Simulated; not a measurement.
Single-point calculation of AlCu3 (part 1 of 2)

- system: AlCu3 (interface cell, 24 atoms in the cell)
- method: DFT, PBE, plane waves, PAW, no spin polarisation

The structure derives from a Materials Project entry. Figures and captions count atoms from 1; the log counts them from 0 in places.

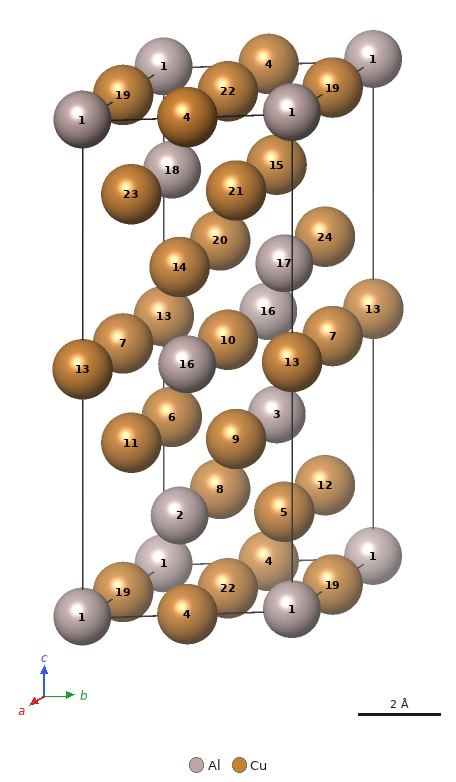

Fig. 1: The input geometry (spheres-only view of the cell of the calculation, seen slightly off an axis; atoms are numbered from 1 in the order of the input). An atom can appear more than once, as a periodic image.

### Input file
```yaml
crystal:
  lattice:
    - [5.2141034631, 0.0, 0.0]
    - [-2.6070517316, 4.515546057, 0.0]
    - [0.0, 0.0, 12.7505143076]
  atoms:
    - { symbol: Al, position: [-0.0136843279, -0.006842164, 0.0025960274] }
    - { symbol: Al, position: [0.6666666667, 0.3333333333, 0.1666666667] }
    - { symbol: Al, position: [0.3470176613, 0.6735088306, 0.330737306] }
    - { symbol: Cu, position: [-0.0027390657, 0.4986304672, 0.0011524338] }
    - { symbol: Cu, position: [0.6666666667, 0.8333333333, 0.1666666667] }
    - { symbol: Cu, position: [0.336072399, 0.1680361995, 0.3321808995] }
    - { symbol: Cu, position: [0.4920782379, -0.0040465611, 0.4991573134] }
    - { symbol: Cu, position: [0.1666666667, 0.3333333333, 0.1666666667] }
    - { symbol: Cu, position: [0.8412550954, 0.6705418676, 0.3341760199] }
    - { symbol: Cu, position: [0.4920782379, 0.496124799, 0.4991573134] }
    - { symbol: Cu, position: [0.8412550954, 0.1707132278, 0.3341760199] }
    - { symbol: Cu, position: [0.1666666667, 0.8333333333, 0.1666666667] }
    - { symbol: Cu, position: [-0.0027390657, 0.9986304672, 0.5011524338] }
    - { symbol: Cu, position: [0.6666666667, 0.3333333333, 0.6666666667] }
    - { symbol: Cu, position: [0.336072399, 0.6680361995, 0.8321808995] }
    - { symbol: Al, position: [-0.0136843279, 0.493157836, 0.5025960274] }
    - { symbol: Al, position: [0.6666666667, 0.8333333333, 0.6666666667] }
    - { symbol: Al, position: [0.3470176613, 0.1735088306, 0.830737306] }
    - { symbol: Cu, position: [0.4920782379, -0.003875201, 0.9991573134] }
    - { symbol: Cu, position: [0.1666666667, 0.3333333333, 0.6666666667] }
    - { symbol: Cu, position: [0.8412550954, 0.6707132278, 0.8341760199] }
    - { symbol: Cu, position: [0.4920782379, 0.4959534389, 0.9991573134] }
    - { symbol: Cu, position: [0.8412550954, 0.1705418676, 0.8341760199] }
    - { symbol: Cu, position: [0.1666666667, 0.8333333333, 0.6666666667] }
basis:
  ecutwfc: 420
kpoints:
  mp_grid: { grid: [9, 9, 6] }
hamiltonian:
  xc: pbe
scf:
  occupations: { method: gaussian, width: 0.1 }
  lower_state_search: "off"
output:
  forces: true
  eigenvalues: true
  stress: true
```

Run as:
```bash
dft run input.yaml --threads 4 --pin off --max-ram 11264MiB --backend cpu --events-out ev --progress --plain --runs-dir out
```

### What the program printed
```
Engine: dft, x86_64-unknown-linux-gnu
Pseudopotentials: kind: paw
Pseudopotential: Al, paw, valence charge 3, recommended cutoff 420 eV (normal), Al.paw
Pseudopotential: Cu, paw, valence charge 19, recommended cutoff 420 eV (normal), Cu.paw
Functional definition: PBE
  parameter kappa = 0.804
  parameter beta = 0.06672455060314922
  exchange = pbe_x(kappa = kappa, mu = beta*pi^2/3)
  correlation = pbe_c(beta = beta)
Crystal: 24 atoms, lattice volume = 300.205 Å³
Basis set: ecut = 420 eV, 5797 PW (Γ), exchange–correlation on 72×72×180 points (8 copies of the dense FFT grid, shifted against one another)
Bands: 216, of which v1, the nominal top of the filled ones, is band 180 counted from 1 (179 counted from 0)
Symmetry: 8 space group operations
Space group: C2/m (ITA 12), of the structure as read, at distance tolerance 6.7e-5 Å
k-points: 140 of 486
Non-local potential: Al, projectors of the file, l = 0: 2, l = 1: 2, l = 2: 1
Non-local potential: Cu, projectors of the file, l = 0: 3, l = 1: 2, l = 2: 3, l = 3: 1
PAW form: soft (Blöchl's): semilocal exchange-correlation on the pseudo side does not see the compensation charge
PAW one-centre angular grid: Al, 110 points (default); XC on 64 Gauss nodes
PAW one-centre angular grid: Cu, 590 points (default); XC on 64 Gauss nodes
Initial density: superposition of atomic densities (neutral atoms: chi_scale 0, normalization atom), corrected by the library's trained network
Initial wavefunctions: pseudopotential atomic-orbital guess
Functional: x = pbe(κ = 0.804, μ = 0.2195149727645171), c = pbe(β = 0.06672455060314922)
SCF iter   1: F=—  HF=-122482.270889 eV  |F-HF|=—  |Δ(HF+E_count)|=         —  Δρ=3.34e-3  dr2=2.44e-2  ethr=1.77e-3  ⟨swp⟩=5.0  Hψ=107570  notcnv=0  defer=1213
preconditioner: auto → Kerker (q_TF=auto, 2.812 Å⁻¹)  [metal: Δε(μ)=0.001 eV  Ē_g=8.577 eV  σ=0.100 eV  W_gap=0.01  n_scr=100 (ndim 8)  ℏωp=31.5 eV  f_vac=0.000  D(μ)=8.16/eV (n_scr^D=50)]
SCF iter   2: F=—  HF=-122482.267408 eV  |F-HF|=—  |Δ(HF+E_count)|=   3.48e-3  Δρ=9.29e-4  dr2=3.46e-3  ethr=6.79e-6  ⟨swp⟩=2.2  Hψ=47529  notcnv=0  defer=1564
SCF iter   3: F=—  HF=-122482.266786 eV  |F-HF|=—  |Δ(HF+E_count)|=   6.22e-4  Δρ=7.25e-4  dr2=2.09e-3  ethr=9.62e-7  ⟨swp⟩=2.4  Hψ=41077  notcnv=0  defer=1564
SCF iter   4: F=—  HF=-122482.266425 eV  |F-HF|=—  |Δ(HF+E_count)|=   3.60e-4  Δρ=1.86e-4  dr2=2.37e-4  ethr=5.81e-7  ⟨swp⟩=2.0  Hψ=40854  notcnv=0  defer=1564
SCF iter   5: F=—  HF=-122482.266362 eV  |F-HF|=—  |Δ(HF+E_count)|=   6.30e-5  Δρ=9.01e-5  dr2=2.61e-5  ethr=6.59e-8  ⟨swp⟩=2.0  Hψ=41517  notcnv=0  defer=1564
SCF iter   6: F=—  HF=-122482.266592 eV  |F-HF|=—  |Δ(HF+E_count)|=   2.29e-4  Δρ=1.79e-5  dr2=1.40e-6  ethr=7.26e-9  ⟨swp⟩=2.0  Hψ=41430  notcnv=0  defer=1564
SCF iter   7: F=—  HF=-122482.266592 eV  |F-HF|=—  |Δ(HF+E_count)|=   1.13e-7  Δρ=1.99e-5  dr2=8.92e-7  ethr=3.89e-10  ⟨swp⟩=2.0  Hψ=49131  notcnv=0  defer=1564
SCF iter   8: F=—  HF=-122482.266592 eV  |F-HF|=—  |Δ(HF+E_count)|=   1.84e-7  Δρ=6.16e-6  dr2=1.02e-7  ethr=2.48e-10  ⟨swp⟩=2.0  Hψ=40328  notcnv=0  defer=1564
SCF iter   9: F=-122482.266592 eV  HF=-122482.266592 eV  |F-HF|=7.70e-9  |Δ(HF+E_count)|=   9.75e-9  Δρ=1.31e-6  dr2=9.64e-9  ethr=2.78e-11  ⟨swp⟩=8.1  Hψ=126086  notcnv=0
SCF 1 converged in 9 iterations: F = -122482.266592 eV  dr2 = 9.64e-9
  greatest PAW one-centre occupation: 1.000 electrons in one spin orbital (limit 2), on the Cu atom at site 14 (counted from 0), in its partial waves of l = 0
```

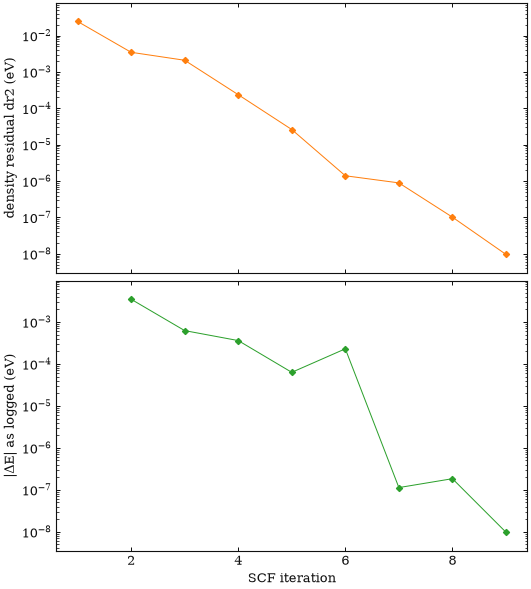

Fig. 2: Convergence of the self-consistent field: density residual dr2 and size of the energy change against the SCF iteration. The residual falls at every step.

```
SCF converged after 9 iterations
Free energy (F): -122482.266592 eV
Harris-Foulkes:  -122482.266592 eV  (|F-HF|=7.70e-9)
Internal energy: -122482.225686 eV  (E = F + TS)
E sigma→0 (E₀):  -122482.246139 eV
Entropy (-TS):   -0.040906 eV (-1.704 meV/atom)
Fermi energy:    14.728753 eV
--- Per-component energies (eV) ---
  E_band       = -7136.762224
  E_kinetic    = 5541.081630
  E_local      = -85303.520387  (includes V_loc(G=0)·N_el)
  E_nonlocal   = 7053.668301
  E_hartree    = 37979.287365
  E_xc         = -1858.191164
  E_vxc        = -2264.487293  (∫ρ·V_xc dr)
  E_paw        = -32717.628397  (= ΣΔE_a)
  E_vpaw       = -8122.080664  (= ΣTr[D̂ρ^β])
  E_aug_tail   = 0.005588  (compensation charges beyond the density's cutoff)
  E_ewald      = -53176.928622
  E_smearing   = -0.040906  (= −TS)
  E_closure    = 0.000000  (closes the sum)
  Σ components = -122482.266592   (vs F -122482.266592, Δ=0.00e0)
--- Forces (eV/Å), atoms counted from 1 ---
  atom   1  Al    -0.00318883    -0.00184107     0.00561650
  atom   2  Al     0.00000000    -0.00000000     0.00000000
  atom   3  Al     0.00318883     0.00184107    -0.00561650
  atom   4  Cu    -0.00650161    -0.00375370     0.00654865
  atom   5  Cu     0.00000000     0.00000000     0.00000000
  atom   6  Cu     0.00650161     0.00375370    -0.00654865
  atom   7  Cu    -0.00218572    -0.00618448    -0.00041756
  atom   8  Cu     0.00000000     0.00000000     0.00000000
  atom   9  Cu     0.00644878    -0.00119934     0.00041756
  atom  10  Cu    -0.00644878     0.00119934    -0.00041756
  atom  11  Cu     0.00218572     0.00618448     0.00041756
  atom  12  Cu     0.00000000     0.00000000     0.00000000
  atom  13  Cu    -0.00650161    -0.00375370     0.00654865
  atom  14  Cu     0.00000000     0.00000000     0.00000000
  atom  15  Cu     0.00650161     0.00375370    -0.00654865
  atom  16  Al    -0.00318883    -0.00184107     0.00561650
  atom  17  Al     0.00000000    -0.00000000     0.00000000
  atom  18  Al     0.00318883     0.00184107    -0.00561650
  atom  19  Cu    -0.00644878     0.00119934    -0.00041756
  atom  20  Cu     0.00000000     0.00000000     0.00000000
  atom  21  Cu     0.00218572     0.00618448     0.00041756
  atom  22  Cu    -0.00218572    -0.00618448    -0.00041756
  atom  23  Cu     0.00644878    -0.00119934     0.00041756
  atom  24  Cu     0.00000000     0.00000000     0.00000000
  max |Σ_I F_I| component: 6.94e-18 eV/Å
--- Stress (GPa, compression-positive) ---
        0.335152       0.281807      -0.690373
        0.281807       0.009749      -0.398587
       -0.690373      -0.398587       0.964935
  P = ⅓ Tr σ = 0.4366 GPa (4.366 kbar)
--- Band table (eV; the first three rows and the last of 140) ---
  k-point 0: bands = ["-98.4006", "-98.4006", "-98.3373", "-98.3373", "-98.3340", "-98.3340", "-98.3142", "-98.3141", "-98.3126", "-98.3125", "-98.3107", "-98.3106", "-98.3092", "-98.3091", "-98.1873", "-98.1873", "-98.1860", "-98.1860", "-55.8237", "-55.8237", "-55.7979", "-55.7979", "-55.7533", "-55.7530", "-55.7483", "-55.7476", "-55.7433", "-55.7426", "-55.7393", "-55.7391", "-55.7378", "-55.7376", "-55.7303", "-55.7303", "-55.7301", "-55.7278", "-55.7259", "-55.7245", "-55.6988", "-55.6916",
      "-55.6877", "-55.6801", "-55.6783", "-55.6774", "-55.6764", "-55.6736", "-55.6640", "-55.6631", "-55.6464", "-55.6463", "-55.6421", "-55.6377", "-55.6311", "-55.6286", "-55.6265", "-55.6228", "-55.6226", "-55.6174", "-55.6088", "-55.6080", "-55.5990", "-55.5983", "-55.5927", "-55.5923", "-55.5610", "-55.5596", "-55.5465", "-55.5452", "-55.4970", "-55.4959", "-55.4958", "-55.4946", "4.2943", "5.1971", "5.2415", "7.5713", "7.6534", "8.6905", "9.1588", "9.5040",
      "9.5705", "9.6130", "9.6624", "9.7937", "9.8186", "9.8843", "9.9223", "9.9875", "10.0299", "10.0570", "10.0986", "10.1019", "10.1123", "10.1188", "10.1230", "10.1809", "10.3553", "10.3793", "10.3882", "10.4784", "10.5443", "10.5472", "10.5528", "10.5723", "10.6281", "10.7954", "10.8488", "10.8698", "10.9286", "10.9632", "10.9646", "11.1376", "11.1490", "11.1753", "11.2309", "11.2332", "11.2356", "11.2805", "11.3029", "11.3650",
      "11.3667", "11.4143", "11.4362", "11.4774", "11.4952", "11.5384", "11.6320", "11.6548", "11.6713", "11.6834", "11.7167", "11.7752", "11.7944", "11.8010", "11.8128", "11.8424", "11.8499", "11.8594", "11.8620", "11.8946", "11.8991", "11.9055", "11.9107", "11.9264", "11.9514", "11.9773", "12.0667", "12.0880", "12.0947", "12.1309", "12.1479", "12.1591", "12.1964", "12.2169", "12.3184", "12.3269", "12.3406", "12.3698", "12.4951", "12.5033",
      "12.5271", "12.5359", "12.5535", "12.5709", "12.5842", "12.5857", "12.6486", "12.6719", "12.6777", "12.7102", "12.7402", "13.5028", "13.5196", "13.5426", "13.5514", "13.6716", "13.7148", "14.1441", "14.1804", "14.2114", "14.2795", "14.3511", "14.3793", "14.4853", "14.6174", "14.6524", "16.0692", "16.1186", "16.3499", "16.3685", "17.2644", "17.3958", "17.4767", "17.4990", "17.5356", "17.5413", "18.8927", "18.9890", "19.1804", "20.2346",
      "20.3611", "20.9733", "21.0956", "21.1074", "21.1624", "21.3080", "21.5101", "21.6798", "21.7673", "21.7703", "21.8696", "21.9882", "22.1959", "24.9015", "25.2351", "25.5027"]
```

Timing: a run of the calculation behind this (24 atoms in its input) took 76 s on 4 threads of Intel Xeon 6975P-C (Granite Rapids), with a peak memory of 5.8 GiB. The host was shared, and the program was a development build.
